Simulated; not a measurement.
# Charge state 0 of Pt_Si in SiC (F-43m), part 2 of 2

One charge state (0) of a substitutional impurity in SiC (F-43m), run in a cell of 54 host atoms with 1 Si taken out and 1 Pt put in.

Plane-wave PAW DFT, r2SCAN; relaxation and single points of a defect supercell.

So far: Starting point; Relaxing the atoms, r2SCAN.

**2. Relaxing the atoms, r2SCAN (continued)**

Level of this step: plane-wave PAW DFT, r2SCAN; relaxation of all atoms of a defect supercell; PAW set soft_1.

Step by step:

```csv
step,energy less that of the first step (eV),largest force component (eV/Å)
1,0.0000,3.1577
2,-2.2057,1.0571
3,-2.6731,0.1253
4,-2.6710,0.2753
5,-2.6786,0.0192
6,-2.6787,0.0089
7,-2.6787,0.0040
8,-2.6787,0.0042
9,-2.6787,0.0041
10,-2.6787,0.0020
```

Relaxation step 4 was tried and not accepted.

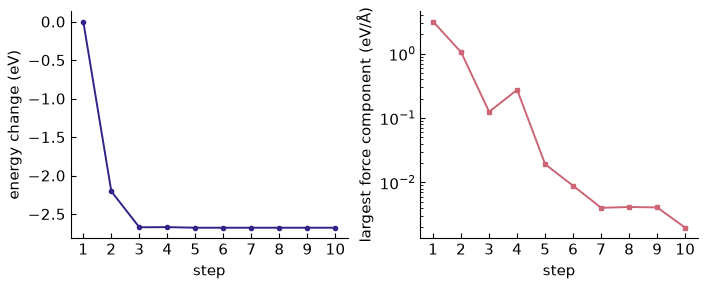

Energy and largest force along the relaxation.

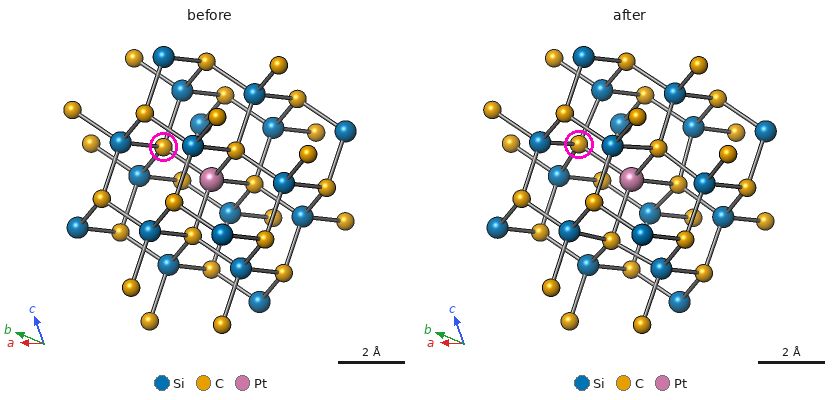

Before and after: the atoms that start within 5 Å of the centre. C36, which moves most, is ringed if it is among them.

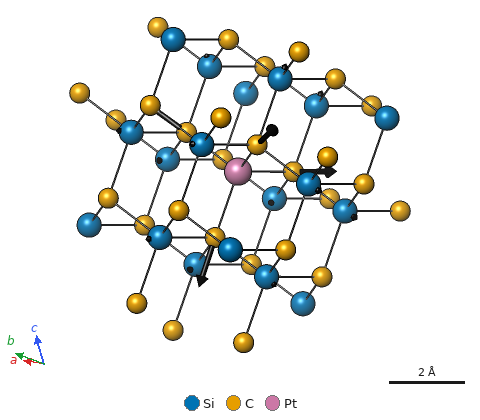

Displacements in the relaxation from the typed sites near the centre, exaggerated, the mean shift taken out; the longest in the cell stands for 0.17 Å.

The atoms that moved most (Å, from the sites as typed, ahead of the random displacement, the mean shift of all atoms taken out):

```csv
atom,dx,dy,dz,length
C36,0.098,0.098,0.104,0.174
C34,-0.093,-0.093,0.089,0.159
C18,0.078,-0.086,-0.102,0.154
C30,-0.086,0.078,-0.102,0.154
Si29,-0.012,-0.015,-0.015,0.025
Si17,-0.015,-0.012,-0.015,0.025
Si13,0.012,0.014,-0.014,0.023
Si25,0.013,0.012,-0.014,0.023
```

The largest force component ends at 0.0020 eV/Å, within the tolerance of 0.02 eV/Å. The energy fell by 2.68 eV, counted from the randomly displaced start.

Neighbours of Pt35 at the end:

```csv
atom,distance (Å)
C30,2.039
C18,2.039
C34,2.048
C36,2.059
Si31,3.093
Si5,3.095
Si47,3.095
Si33,3.097
Si25,3.098
Si13,3.098
Si53,3.100
Si23,3.100
Si21,3.100
Si51,3.100
Si17,3.100
Si29,3.100
```

**3. Single point on the relaxed structure**

This run also reports how far each state near the gap is spread, and the spin density at the nuclei.

Input file q0_M2.point/input.yaml:

```yaml
crystal:
  checkpoint: "../q0_M2.relax.run"
  host: checkpoint
basis:
  ecutwfc: 500
  xc_grid: 2
hamiltonian:
  xc: r2scan
  pseudopotentials: { kind: paw, paw: { folder: soft_1 } }
kpoints:
  mp_grid: { grid: [2, 2, 2], shift: [0.5, 0.5, 0.5] }
magnetization:
  spin_polarized: true
  initial_magnetization: 2
  spin_locking: { lock_magnetization: hard }
scf:
  occupations: { method: fixed }
  max_iter: 100
output:
  forces: true
  eigenvalues: true
  charged_corrections:
    epsilon: 7.06
    static_epsilon: 10.43
    defect_position: [0.333333, 0.666667, 0.666667]
  eigenstates: { localisation: true }
  populations: true
  efg: {}
  band_densities: [{ bands: [v1, v1] }, { bands: [c1, c1] }]
  write_density: true
  write_potential: true
  volumetric_format: npy
checkpoint:
  read: "../q0_M2.relax.run"
  write: "../q0_M2.point.run"
  compress: false
  write_wavefunctions: false
  write_every: 100000
```

The run is started by

```bash
$ dft run input.yaml --threads 4 --pin off --max-ram 7536MiB --backend cpu --events-out ev --progress --plain --runs-dir out
```

Numbers of over 12 decimals in the logs are rounded to 6 here.

Log:

```text
[...]
crystal.checkpoint: the structure is that of <dir>, a `relax` run, at its step 10: its result, under r2scan at a charge of 0 e; 54 atoms read, 0 with a starting moment; crystal.structure_sha256 for this input is
Pt: output.efg is read without spin–orbit coupling, which moves field gradients at and beside such atoms by some per cent and up to a factor of two; PAW files take it under magnetization.noncollinear and magnetization.spin_orbit
[...]
Crystal: 54 atoms, lattice volume = 558.142 Å³
Basis set: ecut = 500 eV, 14163 PW (Γ), exchange–correlation on 144×144×144 points (8 copies of the dense FFT grid, shifted against one another)
Bands: 170, of which v1, the nominal top of the filled ones, is band 115 counted from 1 (114 counted from 0)
Symmetry: 1 space group operations
[...]
k-points: 4 of 8 (time reversal used)
[...]
Stability of the state it starts from, as read at its close in the collinear treatment: not read, because the mixer in use, unlike msr1, does not test its closes by its own steps (another_mixer); its run was given moments
Starting moments: Σ|m| = 2 μB on 54 of 54 sites; this step starts from the density that it was given
[...]
SCF iter   1: F=—  HF=-35959.874198 eV  |F-HF|=—  |Δ(HF+E_count)|=         —  Δρ=9.36e-7 (↑9.36e-7 ↓9.30e-7)  dr2=1.31e-8  dr2_τ=9.99e-11  dr2_m=1.05e-10  M=2.000 μB ∫|m|=2.055 μB  β_m=1.20  ethr=1.80e-11  ⟨swp⟩=3.5  Hψ=3207  notcnv=0
[...]
SCF iter   2: F=-35959.874198 eV  HF=-35959.874198 eV  |F-HF|=3.57e-9  |Δ(HF+E_count)|=   3.06e-9  Δρ=7.37e-7 (↑7.37e-7 ↓7.02e-7)  dr2=8.05e-9  dr2_τ=5.60e-11  dr2_m=5.06e-11  M=2.000 μB ∫|m|=2.055 μB  ethr=5.68e-12  ⟨swp⟩=7.0  Hψ=6285  notcnv=0
SCF 1 converged in 2 iterations: F = -35959.874198 eV  dr2 = 8.05e-9
[...]
this state was not tested for a lower state beside it, because the mixer in use, unlike msr1, does not test its closes by its own steps (another_mixer; see scf.mixing.algorithm and scf.lower_state_search)
SCF converged after 2 iterations
Magnetization: 2.0000 μB (116.0000 up, 114.0000 down)
Absolute magnetization: 2.0565 μB (∫|ρ↑−ρ↓|, with the PAW one-centre terms)
[...]
Per-site moments (μB) at R_I (Å): [(0.000259939, 0.777762), (0.000499391, 0.777966), (0.00034626, 0.777399), [... 51 left out ...]
Free energy (F): -35959.874198 eV
[...]
Internal energy: -35959.874198 eV  (E = F + TS)
E sigma→0 (E₀):  -35959.874198 eV
Fermi energy:    11.117165 (↑ 11.269592, ↓ 9.564390) eV
[...]
--- Forces (eV/Å), atoms counted from 1 ---
  atom   1  Si    -0.00013054    -0.00003912     0.00034208
  atom   2  C     -0.00025830     0.00013939     0.00001197
  [... 15 atoms left out ...]
  atom  18  C      0.00027874     0.00046953    -0.00049267
  [... 6 atoms left out ...]
  atom  25  Si    -0.00061042    -0.00001097     0.00007633
  [... 4 atoms left out ...]
  atom  30  C     -0.00014196     0.00037600    -0.00068657
  atom  31  Si     0.00002930     0.00025995     0.00043066
  [... 2 atoms left out ...]
  atom  34  C     -0.00104291    -0.00056758     0.00114066
  atom  35  Pt     0.00189290     0.00202942     0.00105444
  atom  36  C     -0.00042592    -0.00049845    -0.00121461
  [... 10 atoms left out ...]
  atom  47  Si    -0.00021916    -0.00006769    -0.00033210
  [... 3 atoms left out ...]
  atom  51  Si     0.00047445     0.00007635    -0.00054721
  [... 1 atom left out ...]
  atom  53  Si    -0.00015660     0.00023207     0.00066189
  [... 1 atom left out ...]
  max |Σ_I F_I| component: 4.91e-3 eV/Å
--- PAW observables at the nuclei: V_zz in 10²¹ V/m², potentials from the cell's mean, atoms counted from 1 ---
  [... 34 lines on atoms farther from the defect left out ...]
  atom  18  C  V_zz =    +2.961685   η = 0.1095   by run symmetry: allowed
            electrostatic potential = -418.474908 V   contact ρ = 866.425870 e/Å³   contact ρ_s (e/Å³): all electrons +0.162349, valence +0.257969
  [... 12 lines on atoms farther from the defect left out ...]
  atom  25  Si V_zz =    -0.702576   η = 0.8091   by run symmetry: allowed
[...]
atom  30  C  V_zz =    +2.969029   η = 0.1087   by run symmetry: allowed
[...]
atom  31  Si V_zz =    -0.820275   η = 0.0022   by run symmetry: allowed
[...]
atom  34  C  V_zz =    +2.341665   η = 0.1834   by run symmetry: allowed
[...]
atom  35  Pt V_zz =   -27.884611   η = 0.7891   by run symmetry: allowed
[...]
atom  36  C  V_zz =    +1.472191   η = 0.0952   by run symmetry: allowed
[...]
atom  47  Si V_zz =    +0.769159   η = 0.7964   by run symmetry: allowed
[...]
atom  51  Si V_zz =    -0.722920   η = 0.5430   by run symmetry: allowed
[...]
atom  53  Si V_zz =    -0.767799   η = 0.0569   by run symmetry: allowed
[...]
--- Band table (eV; the first three rows and the last of 8) ---
[...]
[... further k-points left out ...]
--- Löwdin populations: 54 sites ---
  site symbol       q [e]    m [muB]
     0     Si      2.9455     0.0007
     1      C      4.9694     0.0009
  [... 15 atoms left out ...]
    17      C      4.8504     0.1622
  [... 6 atoms left out ...]
    24     Si      2.9618     0.0104
  [... 4 atoms left out ...]
    29      C      4.8501     0.1613
    30     Si      2.9603     0.0040
  [... 2 atoms left out ...]
    33      C      4.8835     0.2316
    34     Pt     17.0728     0.5103
    35      C      4.9370     0.3509
  [... 10 atoms left out ...]
    46     Si      2.9688     0.0108
  [... 3 atoms left out ...]
    50     Si      2.9644     0.0085
  [... 1 atom left out ...]
    52     Si      2.9603     0.0024
  [... 1 atom left out ...]
  spilling = 0.009967 (of n_electrons = 230.000000)
--- Band densities, each state counted as filled ---
  window                                       electrons  max residual (eV)  cut levels
  bands: [v1, v1]                    1.000000 + 1.000000             2.4e-5           0
  bands: [c1, c1]                    1.000000 + 1.000000             2.1e-5           0
```

It took 50 s on 4 threads of Arm Neoverse V2, shared host; peak memory 2.8 GiB.

From eigenstates.tsv, first k-point; energies on the run's zero. The participation number counts the atoms that a state is spread over, of 54; bands count from 0.

```csv
spin,band,energy (eV),occupation,participation,largest share on,share
down,108,8.938,1.00,36.2,Pt35,0.05
down,109,8.943,1.00,36.6,C32,0.05
down,110,9.253,1.00,18.2,Pt35,0.17
down,111,9.270,1.00,17.7,Pt35,0.18
down,112,9.508,1.00,34.1,C38,0.04
down,113,9.509,1.00,34.1,C10,0.04
down,114,11.529,0.00,8.0,Pt35,0.27
down,115,11.734,0.00,8.2,Pt35,0.26
down,116,11.804,0.00,8.1,Pt35,0.25
down,117,12.780,0.00,47.5,Si37,0.03
down,118,12.812,0.00,47.6,Si9,0.03
up,110,9.161,1.00,22.1,Pt35,0.14
up,111,9.166,1.00,22.0,Pt35,0.14
up,112,9.472,1.00,33.5,C38,0.05
up,113,9.476,1.00,33.5,C10,0.05
up,114,10.778,1.00,7.5,Pt35,0.27
up,115,11.270,1.00,8.0,Pt35,0.25
up,116,11.361,0.00,8.0,Pt35,0.25
up,117,12.722,0.00,48.0,Si37,0.03
up,118,12.778,0.00,47.5,Si9,0.03
up,119,12.781,0.00,47.6,Si9,0.03
up,120,13.545,0.00,42.7,Si11,0.04
```

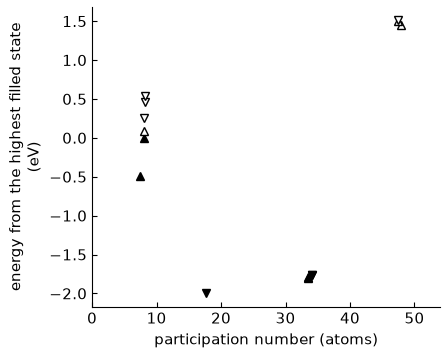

States next to the filling edge at the first k-point: energy against spread. Filled marks are occupied, open marks empty; triangles up and down are the spins.

Under r2SCAN at the first k-point of a 2×2×2 shifted mesh, the highest filled state is spin up, spread over 8 of 54 atoms, and the lowest empty one, 0.09 eV above it, is spin up, spread over 8 of 54 atoms.

Valence electrons by atom (Löwdin), nearest atoms first, with the excess over far atoms of the same element, which can also hold differences between inequivalent host sites (the log counts sites from 0):

```csv
atom,distance from the centre (Å),electrons,excess
Pt35,0.01,17.073,-
C30,2.04,4.850,-0.119
C18,2.05,4.850,-0.119
C34,2.05,4.883,-0.086
C36,2.06,4.937,-0.032
Si47,3.09,2.969,0.024
Si31,3.09,2.960,0.015
Si53,3.09,2.960,0.015
```

The largest moments in the atoms' spheres: Pt35 0.36, C36 0.17, C34 0.11, C18 0.08, C30 0.08, C32 0.04 μB.

Contact couplings A = (2/3) μ0 ge μB gN μN ρs / (2S h), for each element's most abundant magnetic isotope:

```csv
atom,isotope,distance from the centre (Å),contact spin density (e/Å³),A (MHz)
Pt35,195Pt,0.01,-5.47,-395.2
C36,13C,2.06,0.326,27.1
C32,13C,4.75,0.238,19.8
C24,13C,4.74,0.227,18.9
C54,13C,4.75,0.227,18.9
C34,13C,2.05,0.221,18.4
C50,13C,4.75,0.193,16.1
C20,13C,4.74,0.193,16.1
C18,13C,2.05,0.162,13.5
C30,13C,2.04,0.161,13.5
```

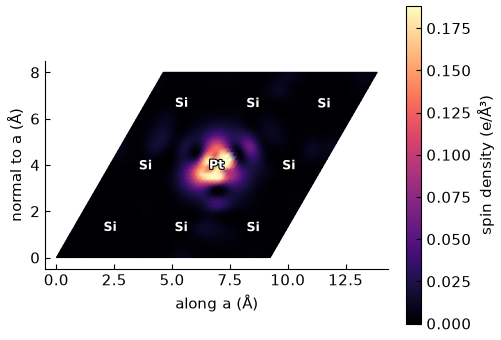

Spin density in the ac plane at fractional y = 0.667, through the centre, with atoms of Si and Pt within 0.45 Å of it.

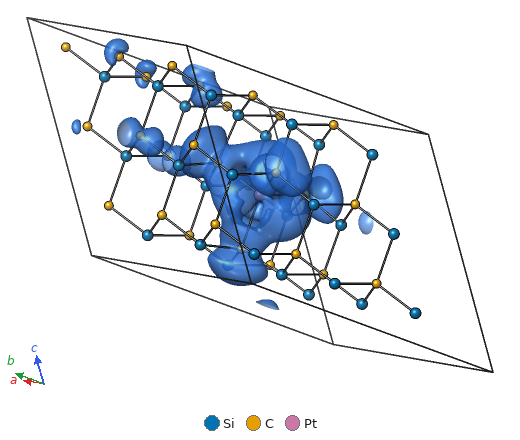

Surface of spin density = 0.013 e/Å³, which holds about 70 % of the integral of its size.

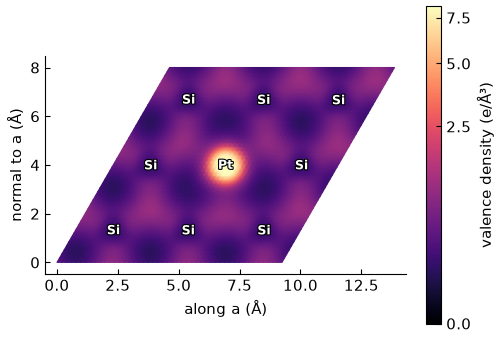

Valence density in the ac plane at fractional y = 0.667, through the centre, with atoms of Si and Pt within 0.45 Å of it. It is the smooth field of the valence electrons, not physical close to the nuclei. The colour scale is stretched toward low values.

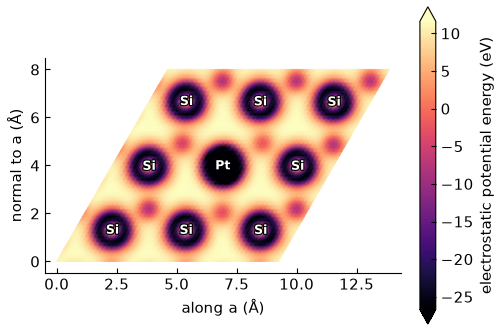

Electrostatic potential energy in the ac plane at fractional y = 0.667, through the centre, with atoms of Si and Pt within 0.45 Å of it. With pseudopotentials it is smooth inside the atoms' cores, unlike the true potential.

From the caveats of place-levels on the r2SCAN run of this state at a 2×2×2 shifted mesh, each cut to its opening words:

- charge 0 (2 μB): filled levels lie above empty ones at the fixed electron count
- charge 0 (2 μB): flagged: stability check not made

**4. What came out**

| Item | Value |
| --- | --- |
| charge | 0 |
| total moment | 2.00 μB, locked in the input |
| energy over the lowest state of this charge, uncorrected | 0.16 eV |
| energy gained in the first finished relaxation of this state as set up | 2.68 eV, from the randomly displaced start |
| largest displacement from the ideal sites | 0.17 Å |
| neighbours of Pt35 | C 2.04, C 2.04, C 2.05, C 2.06, Si 3.09, Si 3.09, Si 3.09, Si 3.10, Si 3.10, Si 3.10, Si 3.10, Si 3.10, Si 3.10, Si 3.10 Å |
| move of Pt35 off its site | 0.00 Å |
| highest filled state at the first k-point | spin up, spread over 8 of 54 atoms |
| lowest empty state at the first k-point | 0.09 eV above it, spin up, spread over 8 of 54 atoms |
| largest contact hyperfine coupling | -395 MHz (195Pt, Pt35) |

What this shows: At charge 0 the cell relaxes by 2.68 eV from its start (a figure that depends in part on that start) in its first finished relaxation; after the last one (r2SCAN) atoms stand up to 0.17 Å from the ideal sites; at the first k-point the highest filled state is spread over 8 of 54 atoms and the lowest empty one lies 0.09 eV above it. place-levels (r2SCAN) holds charge 0 at 0 μB (lowest) and 2 μB (0.16 eV over the lowest), and puts (+1/0) at 0.89 eV and (0/−1) at 1.71 eV above the valence top, with a gap of 1.71 eV. Another run of this charge, with another spin or start, lies 0.16 eV lower under r2SCAN at a 2×2×2 shifted mesh, a margin that sampling or further relaxation can turn. The energy fell by 2.679 eV from the randomly displaced start; against the sites as typed, C36 ends farthest off, by 0.17 Å, once the mean shift is taken out. Limits: r2SCAN makes the gap too small and tends to spread out bound carriers; spin–orbit coupling, which can matter with heavy atoms, is left out.

[Logs are printed without paths, hosts, clocks, repeated set-up lines and the standing remarks that a program may print on its own settings, such as how far it seeks lower states.]

[Hosts, paths, dates, database ids (printed as entryN), source tags and the programs' standing remarks are cut or masked in the printed files.]

[A defect's name tells the site on which it was built; relaxed atoms can leave that site.]

[For some hosts the program warned that the k-mesh of the response run may be too coarse for force constants and the static dielectric constant; such warnings are not shown here.]
